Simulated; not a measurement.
# GeBr₂ and SnBr₂: how the bands change down the column

GeBr₂ and SnBr₂ in single layers of one structure, both calculated with the PBE functional. They differ in one element alone, Ge and Sn, which stand in one column of the periodic table. Each panel has its zero at its own valence-band top.

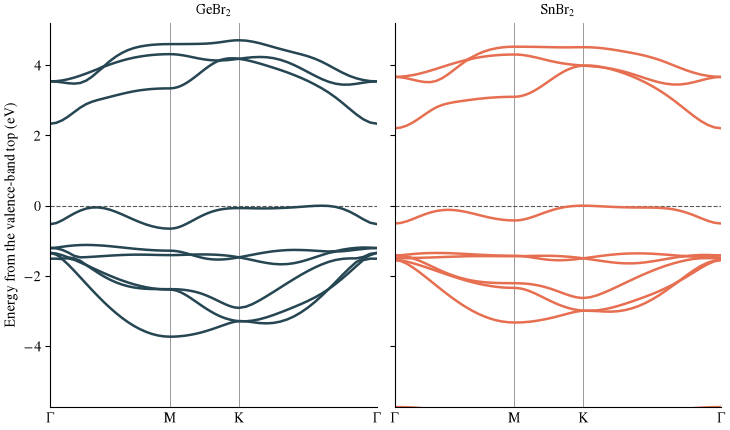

| compound | a (Å) | gap on the path (eV) | kind | valence top | conduction bottom |
| --- | --- | --- | --- | --- | --- |
| GeBr₂ | 4.07 | 2.33 | indirect | between Γ and K (about 40 % of the way from Γ) | Γ |
| SnBr₂ | 4.38 | 2.20 | indirect | K | Γ |

From GeBr₂ to SnBr₂ the gap falls, from 2.33 to 2.20 eV. Both gaps are indirect on this path. Spin–orbit coupling is left out, which matters most for the heaviest of them.

Measured cost of the runs behind these results (SCF and bands, PBE, 3 atoms, cutoff 420 eV), on shared hosts:

| formula | k-mesh | hardware | wall time |
| --- | --- | --- | --- |
| GeBr2 | 8×8×1 | 4 threads of Intel Xeon Platinum 8375C at 2.90GHz (Ice Lake) | 2.1 s |
| SnBr2 | 7×7×1 | 4 threads of Intel Xeon 6975P-C (Granite Rapids) | 2.2 s |
